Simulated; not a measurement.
# The substitutional impurity S_F in LaOF (P4/nmm) at charge 0

Wanted: the geometry of S_F at charge 0 in LaOF (P4/nmm), and the states that it brings. We take a cell of 72 host atoms with 1 F taken out and 1 S put in.

Program: an electronic-structure code. Level of theory: plane-wave PAW DFT, PBEsol; relaxation and single points of a defect supercell. Results are calculated unless marked as measured.

### 1. Starting point

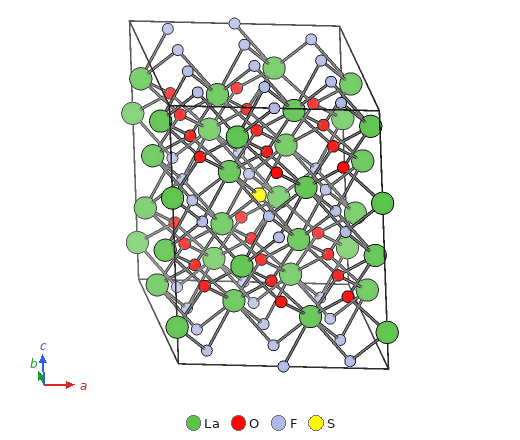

The cell as given, slightly off an axis (lanthanum green, oxygen red, fluorine light blue, sulfur yellow). Some periodic images of atoms are drawn too.

The cell holds 72 atoms: 24 La, 24 O, 23 F and 1 S. Cell: a = 9.034 Å, b = 11.427 Å, c = 11.556 Å, α = 90.0°, β = 90.0°, γ = 108.4°. It derives from LaOF (space group P4/nmm). Nearest the centre at fractional (0.667, 0.667, 0.500): S72 at 0.00 Å, La39 at 2.60 Å, La60 at 2.60 Å, La59 at 2.60 Å, La38 at 2.60 Å, F67 at 2.86 Å, F33 at 2.86 Å, F69 at 2.86 Å.

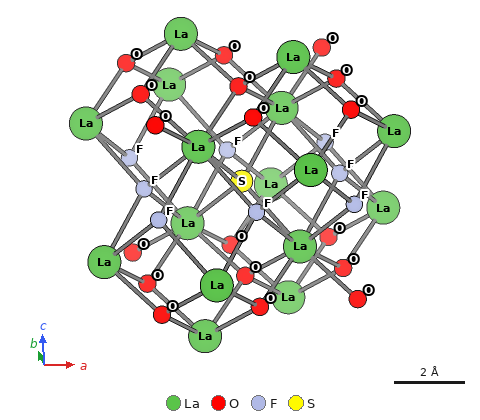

The atoms within 5 Å of the centre.

Structure file:

```xyz
72
Lattice="8.0805 4.0402 0.0000 -8.0805 8.0805 0.0000 0.0000 0.0000 11.5557" Properties=species:S:1:pos:R:3 pbc="T T T"
La   -2.0201    4.0402    4.1375
La    2.0201    4.0402    4.1375
La    6.0603    4.0402    4.1375
La    0.0000    2.0201    1.6403
La    4.0402    2.0201    1.6403
La    4.0402    6.0603    1.6403
O     0.0000    0.0000    2.8889
O     0.0000    4.0402    2.8889
O     4.0402    4.0402    2.8889
O    -2.0201    2.0201    2.8889
O     2.0201    2.0201    2.8889
O     2.0201    6.0603    2.8889
F    -2.0201    2.0201    0.0000
F     2.0201    2.0201    0.0000
F     2.0201    6.0603    0.0000
F     0.0000    0.0000    0.0000
F     0.0000    4.0402    0.0000
F     4.0402    4.0402    0.0000
La   -2.0201    4.0402    9.9154
La    2.0201    4.0402    9.9154
La    6.0603    4.0402    9.9154
La    0.0000    2.0201    7.4182
La    4.0402    2.0201    7.4182
La    4.0402    6.0603    7.4182
O     0.0000    0.0000    8.6668
O     0.0000    4.0402    8.6668
O     4.0402    4.0402    8.6668
O    -2.0201    2.0201    8.6668
O     2.0201    2.0201    8.6668
O     2.0201    6.0603    8.6668
F    -2.0201    2.0201    5.7779
F     2.0201    2.0201    5.7779
F     2.0201    6.0603    5.7779
F     0.0000    0.0000    5.7779
F     0.0000    4.0402    5.7779
F     4.0402    4.0402    5.7779
La   -6.0603    8.0805    4.1375
La   -2.0201    8.0805    4.1375
La    2.0201    8.0805    4.1375
La   -4.0402    6.0603    1.6403
La    0.0000    6.0603    1.6403
La    0.0000   10.1006    1.6403
O    -4.0402    4.0402    2.8889
O    -4.0402    8.0805    2.8889
O     0.0000    8.0805    2.8889
O    -6.0603    6.0603    2.8889
O    -2.0201    6.0603    2.8889
O    -2.0201   10.1006    2.8889
F    -6.0603    6.0603    0.0000
F    -2.0201    6.0603    0.0000
F    -2.0201   10.1006    0.0000
F    -4.0402    4.0402    0.0000
F    -4.0402    8.0805    0.0000
F     0.0000    8.0805    0.0000
La   -6.0603    8.0805    9.9154
La   -2.0201    8.0805    9.9154
La    2.0201    8.0805    9.9154
La   -4.0402    6.0603    7.4182
La    0.0000    6.0603    7.4182
La    0.0000   10.1006    7.4182
O    -4.0402    4.0402    8.6668
O    -4.0402    8.0805    8.6668
O     0.0000    8.0805    8.6668
O    -6.0603    6.0603    8.6668
O    -2.0201    6.0603    8.6668
O    -2.0201   10.1006    8.6668
F    -6.0603    6.0603    5.7779
F    -2.0201    6.0603    5.7779
F    -2.0201   10.1006    5.7779
F    -4.0402    4.0402    5.7779
F    -4.0402    8.0805    5.7779
S     0.0000    8.0805    5.7779
```

The host's dielectric constants go in as inputs: (3.78, 3.78, 3.33) for the electrons alone, (17.99, 17.99, 12.96) with the ions, computed on the host (DFPT, PBEsol, on the r2SCAN cell), and a cell off the functional's own equilibrium shifts the ionic part.

The cell's shortest repeat is 9.0 Å.

The run is spin-polarised, with the moment locked to 1 μB.

### 2. Relaxation, PBEsol

Each atom starts 0.05 Å or so off its site in a random direction: a symmetric start keeps its symmetry, and would miss off-centre moves and Jahn–Teller distortions. Forces are taken at one point at (¼, ¼, ¼). The electron count is odd, so at least one spin is unpaired; this run locks the moment at 1 μB.

q0_M1.relax/input.yaml reads:

```yaml
crystal:
  lattice:
    - [8.08045284, 4.04022642, 0.0]
    - [-4.04022642, 4.04022642, 0.0]
    - [0.0, 0.0, 5.77785581]
  atoms:
    - { symbol: La, position: [0.16666667, 0.83333333, 0.71610369] }
    - { symbol: La, position: [0.5, 0.5, 0.71610369] }
    - { symbol: La, position: [0.83333333, 0.16666667, 0.71610369] }
    - { symbol: La, position: [0.16666667, 0.33333333, 0.28389631] }
    - { symbol: La, position: [0.5, 0.0, 0.28389631] }
    - { symbol: La, position: [0.83333333, 0.66666667, 0.28389631] }
    - { symbol: O, position: [0.0, 0.0, 0.5] }
    - { symbol: O, position: [0.33333333, 0.66666667, 0.5] }
    - { symbol: O, position: [0.66666667, 0.33333333, 0.5] }
    - { symbol: O, position: [0.0, 0.5, 0.5] }
    - { symbol: O, position: [0.33333333, 0.16666667, 0.5] }
    - { symbol: O, position: [0.66666667, 0.83333333, 0.5] }
    - { symbol: F, position: [0.0, 0.5, 0.0] }
    - { symbol: F, position: [0.33333333, 0.16666667, 0.0] }
    - { symbol: F, position: [0.66666667, 0.83333333, 0.0] }
    - { symbol: F, position: [0.0, 0.0, 0.0] }
    - { symbol: F, position: [0.33333333, 0.66666667, 0.0] }
    - { symbol: F, position: [0.66666667, 0.33333333, 0.0] }
  supercell: [1, 2, 2]
  defects: [{ substitution: { at: 71, symbol: S } }]
basis:
  ecutwfc: 420
  xc_grid: 2
hamiltonian:
  xc: pbesol
kpoints:
  mp_grid: { grid: [1, 1, 1], shift: [0.25, 0.25, 0.25] }
magnetization:
  spin_polarized: true
  initial_magnetization: 1
  spin_locking: { lock_magnetization: hard }
scf:
  occupations: { method: fixed }
  max_iter: 80
output:
  forces: true
  charged_corrections:
    epsilon: [3.78, 3.78, 3.33]
    static_epsilon: [17.99, 17.99, 12.96]
relax:
  f_tol: 0.02
  max_steps: 80
  random_displacement: { amplitude: 0.05, seed: 3877 }
checkpoint:
  write: "../q0_M1.relax.run"
  compress: false
  write_wavefunctions: true
  write_every: 100000
```

On the command line:

```sh
dft run input.yaml --threads 4 --pin off --max-ram 7536MiB --backend cpu --events-out ev --progress --plain --runs-dir out
```

Numbers of over 12 decimals in the logs are rounded to 6 here.

The log of the run:

```text
[... repeated set-up lines and file paths are left out, and long positions are rounded to six places ...]
Engine: dft, aarch64-unknown-linux-gnu
Pseudopotentials: kind: paw
Pseudopotential: La, paw, valence charge 11, recommended cutoff 420 eV (normal), La.paw
Pseudopotential: O, paw, valence charge 6, recommended cutoff 420 eV (normal), O.paw
Pseudopotential: F, paw, valence charge 7, recommended cutoff 420 eV (normal), F.paw
Pseudopotential: S, paw, valence charge 6, recommended cutoff 420 eV (normal), S.paw
Functional definition: PBEsol
  exchange = pbesol_x
  correlation = pbesol_c
Crystal: 72 atoms, lattice volume = 1131.773 Å³
Basis set: ecut = 420 eV, 22109 PW (Γ), exchange–correlation on 128×160×160 points (8 copies of the dense FFT grid, shifted against one another)
Bands: 360, of which v1, the nominal top of the filled ones, is band 288 counted from 1 (287 counted from 0)
Symmetry: 1 space group operations
k-points: 1
Non-local potential: La, projectors of the file, l = 0: 3, l = 1: 2, l = 2: 2, l = 3: 3
Non-local potential: O, projectors of the file, l = 0: 2, l = 1: 2, l = 2: 1
Non-local potential: F, projectors of the file, l = 0: 2, l = 1: 2, l = 2: 1
Non-local potential: S, projectors of the file, l = 0: 2, l = 1: 2, l = 2: 2
PAW form: soft (Blöchl's): semilocal exchange-correlation on the pseudo side does not see the compensation charge
PAW frozen core: La, regenerated for the run's functional, and the local potential with it (the file was generated under x = pbe(κ = 0.804, μ = 0.219515), c = pbe(β = 0.066725))
PAW frozen core: O, regenerated for the run's functional, and the local potential with it (the file was generated under x = pbe(κ = 0.804, μ = 0.219515), c = pbe(β = 0.066725))
PAW frozen core: F, regenerated for the run's functional, and the local potential with it (the file was generated under x = pbe(κ = 0.804, μ = 0.219515), c = pbe(β = 0.066725))
PAW frozen core: S, regenerated for the run's functional, and the local potential with it (the file was generated under x = pbe(κ = 0.804, μ = 0.219515), c = pbe(β = 0.066725))
PAW one-centre angular grid: La, 590 points (default); XC on 64 Gauss nodes
PAW one-centre angular grid: O, 110 points (default); XC on 64 Gauss nodes
PAW one-centre angular grid: F, 110 points (default); XC on 64 Gauss nodes
PAW one-centre angular grid: S, 110 points (default); XC on 64 Gauss nodes
Initial density: superposition of atomic densities (chi_scale 0.1, normalization cell, long waves kept (reshape's long-wave potential 0.43 eV rms))
Starting moments: Σ|m| = 1 μB on 72 of 72 sites
Initial wavefunctions: pseudopotential atomic-orbital guess
Functional: x = pbesol(κ = 0.804, μ = 0.123457), c = pbesol(β = 0.046)
SCF iter   1: F=—  HF=-181002.199213 eV  |F-HF|=—  |Δ(HF+E_count)|=         —  Δρ=3.24e-1 (↑3.24e-1 ↓3.22e-1)  dr2=9.34e3  dr2_m=4.19e-2  M=1.000 μB ∫|m|=1.033 μB  β_m=0.30  ethr=3.10e-3  ⟨swp⟩=4.0  Hψ=2542  notcnv=0  defer=126
preconditioner: auto → Resta (q_TF=auto, 2.437 Å⁻¹)  ε∞=6.6  [insulator: Δε(μ)=0.028 eV  Ē_g=10.728 eV  n_scr=286 (ndim 8)  ℏωp=25.3 eV  f_vac=0.000  ε∞_Penn≈6.6]
spin=Collinear: Resta preconditioning applied to the charge; magnetization (m = ρ↑ − ρ↓) channel mixes plain (no charge-response kernel on spin).
SCF iter   2: F=—  HF=-180991.248014 eV  |F-HF|=—  |Δ(HF+E_count)|=    1.10e1  Δρ=1.11e-1 (↑1.11e-1 ↓1.09e-1)  dr2=8.34e2  dr2_m=2.68e-1  M=1.000 μB ∫|m|=1.056 μB  β_m=0.27  ethr=3.10e-3  ⟨swp⟩=12.0  Hψ=3907  notcnv=0  defer=145
SCF iter   3: F=—  HF=-180881.568021 eV  |F-HF|=—  |Δ(HF+E_count)|=    1.10e2  Δρ=6.86e-2 (↑6.85e-2 ↓6.86e-2)  dr2=2.41e2  dr2_m=1.70e-1  M=1.000 μB ∫|m|=1.057 μB  β_m=0.37  ethr=3.10e-3  ⟨swp⟩=10.0  Hψ=2221  notcnv=0  defer=144
SCF iter   4: F=—  HF=-180825.730700 eV  |F-HF|=—  |Δ(HF+E_count)|=    5.58e1  Δρ=4.29e-2 (↑4.29e-2 ↓4.29e-2)  dr2=1.17e2  dr2_m=8.76e-2  M=1.000 μB ∫|m|=1.063 μB  β_m=0.68  ethr=3.10e-3  ⟨swp⟩=8.5  Hψ=1759  notcnv=0  defer=144
SCF iter   5: F=—  HF=-180777.922029 eV  |F-HF|=—  |Δ(HF+E_count)|=    4.78e1  Δρ=1.65e-2 (↑1.65e-2 ↓1.61e-2)  dr2=2.03e1  dr2_m=1.66e-2  M=1.000 μB ∫|m|=1.097 μB  β_m=0.65  ethr=3.10e-3  ⟨swp⟩=8.0  Hψ=2760  notcnv=0  defer=141
SCF iter   6: F=—  HF=-180774.019725 eV  |F-HF|=—  |Δ(HF+E_count)|=    3.90e0  Δρ=9.32e-3 (↑9.32e-3 ↓8.70e-3)  dr2=8.31e0  dr2_m=4.54e-2  M=1.000 μB ∫|m|=1.096 μB  β_m=0.78  ethr=3.10e-3  ⟨swp⟩=2.5  Hψ=1321  notcnv=0  defer=132
SCF iter   7: F=—  HF=-180772.719397 eV  |F-HF|=—  |Δ(HF+E_count)|=    1.30e0  Δρ=5.26e-3 (↑5.26e-3 ↓4.54e-3)  dr2=2.62e0  dr2_m=7.87e-3  M=1.000 μB ∫|m|=1.090 μB  β_m=0.68  ethr=1.44e-3  ⟨swp⟩=7.0  Hψ=1307  notcnv=0  defer=132
SCF iter   8: F=—  HF=-180772.325162 eV  |F-HF|=—  |Δ(HF+E_count)|=   3.94e-1  Δρ=3.23e-3 (↑3.12e-3 ↓3.23e-3)  dr2=8.00e-1  dr2_m=1.46e-2  M=1.000 μB ∫|m|=1.085 μB  β_m=0.77  ethr=4.56e-4  ⟨swp⟩=6.5  Hψ=1305  notcnv=0  defer=136
SCF iter   9: F=—  HF=-180772.188142 eV  |F-HF|=—  |Δ(HF+E_count)|=   1.37e-1  Δρ=2.85e-3 (↑2.02e-3 ↓2.85e-3)  dr2=2.83e-1  dr2_m=1.05e-2  M=1.000 μB ∫|m|=1.080 μB  β_m=0.69  ethr=1.39e-4  ⟨swp⟩=7.5  Hψ=1210  notcnv=0  defer=144
SCF iter  10: F=—  HF=-180772.127219 eV  |F-HF|=—  |Δ(HF+E_count)|=   6.09e-2  Δρ=9.19e-4 (↑8.30e-4 ↓9.19e-4)  dr2=6.40e-2  dr2_m=6.71e-4  M=1.000 μB ∫|m|=1.078 μB  β_m=0.69  ethr=4.92e-5  ⟨swp⟩=7.0  Hψ=2209  notcnv=0  defer=144
SCF iter  11: F=—  HF=-180772.117782 eV  |F-HF|=—  |Δ(HF+E_count)|=   9.44e-3  Δρ=1.38e-3 (↑3.48e-4 ↓1.38e-3)  dr2=3.64e-2  dr2_m=4.30e-3  M=1.000 μB ∫|m|=1.081 μB  β_m=0.66  ethr=1.11e-5  ⟨swp⟩=8.0  Hψ=1840  notcnv=0  defer=143
SCF iter  12: F=—  HF=-180772.116210 eV  |F-HF|=—  |Δ(HF+E_count)|=   1.57e-3  Δρ=5.95e-4 (↑3.55e-4 ↓5.95e-4)  dr2=9.81e-3  dr2_m=3.15e-4  M=1.000 μB ∫|m|=1.081 μB  β_m=0.54  ethr=6.33e-6  ⟨swp⟩=5.0  Hψ=1105  notcnv=0  defer=141
SCF iter  13: F=—  HF=-180772.115149 eV  |F-HF|=—  |Δ(HF+E_count)|=   1.06e-3  Δρ=1.32e-4 (↑8.79e-5 ↓1.32e-4)  dr2=6.11e-4  dr2_m=2.93e-5  M=1.000 μB ∫|m|=1.083 μB  β_m=0.61  ethr=1.71e-6  ⟨swp⟩=2.5  Hψ=1120  notcnv=0  defer=141
SCF iter  14: F=—  HF=-180772.115145 eV  |F-HF|=—  |Δ(HF+E_count)|=   3.88e-6  Δρ=6.65e-5 (↑5.29e-5 ↓6.65e-5)  dr2=2.08e-4  dr2_m=6.98e-6  M=1.000 μB ∫|m|=1.084 μB  β_m=0.65  ethr=1.06e-7  ⟨swp⟩=2.0  Hψ=1085  notcnv=0  defer=141
SCF iter  15: F=—  HF=-180772.115159 eV  |F-HF|=—  |Δ(HF+E_count)|=   1.37e-5  Δρ=4.94e-5 (↑3.45e-5 ↓4.94e-5)  dr2=8.27e-5  dr2_m=2.50e-6  M=1.000 μB ∫|m|=1.084 μB  β_m=0.59  ethr=3.61e-8  ⟨swp⟩=2.0  Hψ=1117  notcnv=0  defer=141
[...]
SCF iter  19: F=-180772.115162 eV  HF=-180772.115162 eV  |F-HF|=8.93e-9  |Δ(HF+E_count)|=   1.62e-7  Δρ=2.16e-6 (↑1.40e-6 ↓2.16e-6)  dr2=1.48e-7  dr2_m=9.47e-9  M=1.000 μB ∫|m|=1.084 μB  ethr=3.10e-10  ⟨swp⟩=3.0  Hψ=1556  notcnv=0
SCF 1 converged in 19 iterations: F = -180772.115162 eV  dr2 = 1.48e-7
  greatest PAW one-centre occupation: 0.973 electrons in one spin orbital (limit 2), on the La atom at site 4 (counted from 0), in its partial waves of l = 0
relax step   1: F+E_penalty+E_count = -180772.11516189 eV  Δ(F+E_penalty+E_count) = +0.000e0 eV  max|allowed force component| = 2.128e0 eV/Å  Δτ_max = 0.0000 Å  (19 SCF iters, dr2 threshold 1.00e-5 eV, accepted)
[... the SCF cycles and remarks between the steps are left out from here to the last step ...]
relax step   2: F+E_penalty+E_count = -180773.14417313 eV  Δ(F+E_penalty+E_count) = -1.029e0 eV  max|allowed force component| = 1.260e0 eV/Å  Δτ_max = 0.1903 Å  (8 SCF iters, dr2 threshold 1.00e-4 eV, accepted)
relax step   3: F+E_penalty+E_count = -180773.57202477 eV  Δ(F+E_penalty+E_count) = -4.279e-1 eV  max|allowed force component| = 5.748e-1 eV/Å  Δτ_max = 0.1153 Å  (7 SCF iters, dr2 threshold 9.93e-5 eV, accepted)
relax step   4: F+E_penalty+E_count = -180773.69733643 eV  Δ(F+E_penalty+E_count) = -1.253e-1 eV  max|allowed force component| = 1.013e-1 eV/Å  Δτ_max = 0.0600 Å  (6 SCF iters, dr2 threshold 6.87e-5 eV, accepted)
relax step   5: F+E_penalty+E_count = -180773.70066930 eV  Δ(F+E_penalty+E_count) = -3.333e-3 eV  max|allowed force component| = 2.384e-2 eV/Å  Δτ_max = 0.0122 Å  (7 SCF iters, dr2 threshold 6.41e-7 eV, accepted)
SCF iter   1: F=—  HF=-180773.702894 eV  |F-HF|=—  |Δ(HF+E_count)|=         —  Δρ=5.30e-4 (↑5.30e-4 ↓5.23e-4)  dr2=5.77e-3  dr2_m=5.03e-5  M=1.000 μB ∫|m|=1.085 μB  β_m=0.30  ethr=1.30e-5  ⟨swp⟩=5.0  Hψ=1499  notcnv=0  defer=141
SCF iter   2: F=—  HF=-180773.701674 eV  |F-HF|=—  |Δ(HF+E_count)|=   1.22e-3  Δρ=3.53e-4 (↑3.53e-4 ↓3.44e-4)  dr2=2.52e-3  dr2_m=2.12e-5  M=1.000 μB ∫|m|=1.085 μB  β_m=0.58  ethr=1.00e-6  ⟨swp⟩=2.0  Hψ=1108  notcnv=0  defer=141
SCF iter   3: F=—  HF=-180773.700823 eV  |F-HF|=—  |Δ(HF+E_count)|=   8.51e-4  Δρ=1.02e-4 (↑6.87e-5 ↓1.02e-4)  dr2=2.71e-4  dr2_m=6.90e-6  M=1.000 μB ∫|m|=1.085 μB  β_m=0.50  ethr=4.38e-7  ⟨swp⟩=2.0  Hψ=1125  notcnv=0  defer=141
SCF iter   4: F=—  HF=-180773.700788 eV  |F-HF|=—  |Δ(HF+E_count)|=   3.57e-5  Δρ=3.14e-5 (↑3.13e-5 ↓3.14e-5)  dr2=1.58e-5  dr2_m=1.82e-7  M=1.000 μB ∫|m|=1.085 μB  β_m=0.65  ethr=4.72e-8  ⟨swp⟩=2.0  Hψ=1111  notcnv=0  defer=129
SCF iter   5: F=—  HF=-180773.701158 eV  |F-HF|=—  |Δ(HF+E_count)|=   3.71e-4  Δρ=1.60e-5 (↑1.19e-5 ↓1.60e-5)  dr2=7.37e-6  dr2_m=1.40e-7  M=1.000 μB ∫|m|=1.085 μB  β_m=0.56  ethr=2.75e-9  ⟨swp⟩=2.0  Hψ=1127  notcnv=0  defer=122
SCF iter   6: F=—  HF=-180773.701158 eV  |F-HF|=—  |Δ(HF+E_count)|=   9.13e-7  Δρ=3.35e-6 (↑3.35e-6 ↓3.22e-6)  dr2=4.83e-7  dr2_m=2.94e-9  M=1.000 μB ∫|m|=1.085 μB  β_m=0.68  ethr=1.28e-9  ⟨swp⟩=2.0  Hψ=1065  notcnv=0  defer=122
SCF iter   7: F=—  HF=-180773.701158 eV  |F-HF|=—  |Δ(HF+E_count)|=   1.17e-7  Δρ=1.90e-6 (↑1.57e-6 ↓1.90e-6)  dr2=1.22e-7  dr2_m=1.73e-9  M=1.000 μB ∫|m|=1.085 μB  β_m=0.79  ethr=1.74e-11  ⟨swp⟩=4.0  Hψ=2389  notcnv=0
SCF iter   8: F=-180773.701158 eV  HF=-180773.701158 eV  |F-HF|=6.24e-8  |Δ(HF+E_count)|=   6.50e-8  Δρ=1.59e-6 (↑1.43e-6 ↓1.59e-6)  dr2=9.11e-8  dr2_m=3.64e-10  M=1.000 μB ∫|m|=1.085 μB  ethr=1.74e-11  ⟨swp⟩=4.0  Hψ=1837  notcnv=0
SCF 6 converged in 8 iterations: F = -180773.701158 eV  dr2 = 9.11e-8
relax step   6: F+E_penalty+E_count = -180773.70115766 eV  Δ(F+E_penalty+E_count) = -4.884e-4 eV  max|allowed force component| = 1.168e-2 eV/Å  Δτ_max = 0.0211 Å  (8 SCF iters, accepted)
NSCF: frozen V_eff on 1 k-points
the band table was solved once a step of the walk had ended and its energy, with any forces and stress, was formed, with the checks that follow a solve (3815 applications of the Hamiltonian). They found nothing against the state; [...]
SCF converged after 8 iterations
Stability checked in part: among states of this total moment the steps that led to this state did not find it unstable. No probe was made; neither looks for a lower state of another moment (fixed_total_moment; see scf.lower_state_search)
Magnetization: 1.0000 μB (288.0000 up, 287.0000 down)
Absolute magnetization: 1.0866 μB (∫|ρ↑−ρ↓|, with the PAW one-centre terms)
Spin contamination: 0.0026 ħ² per cell (⟨S²⟩ above its minimum at these occupations)
Per-site moments (μB) at R_I (Å): [(0.00011879, 0.971393), (3.3910159857368464e-5, 0.978599), (3.282822764381678e-5, 0.978729), [... 69 left out ...]
Free energy (F): -180773.701158 eV
Harris-Foulkes:  -180773.701158 eV  (|F-HF|=6.24e-8)
Internal energy: -180773.701158 eV  (E = F + TS)
E sigma→0 (E₀):  -180773.701158 eV
Fermi energy:    8.594471 (↑ 8.508122, ↓ 8.594471) eV
--- Per-component energies (eV) ---
  E_band       = -924.056308
  E_kinetic    = 13713.406160
  E_local      = -28796.753326  (includes V_loc(G=0)·N_el)
  E_nonlocal   = 5237.644419
  E_hartree    = 10565.918527
  E_xc         = -7015.186960
  E_vxc        = -8251.614272  (∫ρ·V_xc dr)
  E_paw        = -136600.753827  (= ΣΔE_a)
  E_vpaw       = -3958.672518  (= ΣTr[D̂ρ^β])
  E_aug_tail   = 0.105106  (compensation charges beyond the density's cutoff)
  E_ewald      = -37884.034523
  E_core_change = 5.953267  (= ΣΔE_core)
  E_smearing   = -0.000000  (= −TS)
  E_closure    = 0.000000  (closes the sum)
  Σ components = -180773.701158   (vs F -180773.701158, Δ=0.00e0)
--- Forces (eV/Å), atoms counted from 1 ---
  atom   1  La     0.00339213    -0.00478207    -0.00346911
  atom   2  La     0.00066264     0.00344026    -0.00467935
  [... 30 atoms left out ...]
  atom  33  F      0.00488376     0.00708314    -0.00221887
  [... 4 atoms left out ...]
  atom  38  La     0.00239652     0.00322261    -0.00437833
  atom  39  La    -0.00500177    -0.00520512    -0.00313286
  [... 19 atoms left out ...]
  atom  59  La    -0.00438741    -0.00475743     0.00427701
  atom  60  La     0.00399464     0.00555742     0.00650426
  [... 2 atoms left out ...]
  atom  63  O     -0.00034087    -0.00156672    -0.00348840
  [... 3 atoms left out ...]
  atom  67  F     -0.00663691     0.00953220     0.01167848
  atom  68  F      0.00561767    -0.00792908     0.01009691
  atom  69  F     -0.00652999    -0.00712617    -0.00111036
  [... 2 atoms left out ...]
  atom  72  S      0.00080225    -0.00184954    -0.00532274
  max |Σ_I F_I| component: 4.41e-5 eV/Å
--- Band table (eV) ---
  k-point 0 ↑: bands = ["-21.2349", "-21.1953", "-21.1873", "-21.1605", [... 352 left out ...] "13.8428", "13.8447", "13.8486", "13.8513"]
  k-point 0 ↓: bands = ["-21.2337", "-21.1940", "-21.1862", "-21.1590", [... 352 left out ...] "13.8442", "13.8460", "13.8501", "13.8535"]
--- Relaxed structure (6 steps of the walk, 6 accepted, 0 SCFs on fresh bases) ---
  F+E_penalty+E_count = -180773.70115766 eV   max|allowed force component| = 1.168e-2 eV/Å
  atoms:
    - { symbol: La, position: [0.167894, 0.416017, 0.357434] }
    - { symbol: La, position: [0.500972, 0.249447, 0.358861] }
    [... 30 atoms left out ...]
    - { symbol: F, position: [0.661440, 0.401495, 0.501315] }
    [... 4 atoms left out ...]
    - { symbol: La, position: [0.487888, 0.755100, 0.352396] }
    - { symbol: La, position: [0.844814, 0.577584, 0.352395] }
    [... 19 atoms left out ...]
    - { symbol: La, position: [0.487865, 0.487676, 0.646599] }
    - { symbol: La, position: [0.844815, 0.844964, 0.646583] }
    [... 2 atoms left out ...]
    - { symbol: O, position: [0.666336, 0.666335, 0.744157] }
    [... 3 atoms left out ...]
    - { symbol: F, position: [0.020240, 0.753606, 0.498496] }
    - { symbol: F, position: [0.312411, 0.578889, 0.498603] }
    - { symbol: F, position: [0.671176, 0.931087, 0.501251] }
    [... 2 atoms left out ...]
    - { symbol: S, position: [0.666332, 0.666321, 0.499899] }
```

Elapsed: 5.7 min, on 4 threads of Arm Neoverse V2, shared host; peak memory 4.3 GiB; 23 min of CPU time.

[end of part 1 of 2]

[Logs are printed without paths, hosts, clocks, repeated set-up lines and the standing remarks that a program may print on its own settings, such as how far it seeks lower states.]

[Hosts, paths, dates, database ids (printed as entryN), source tags and the programs' standing remarks are cut or masked in the printed files.]

[A defect's name tells the site on which it was built; relaxed atoms can leave that site.]

[For some hosts the program warned that the k-mesh of the response run may be too coarse for force constants and the static dielectric constant; such warnings are not shown here.]
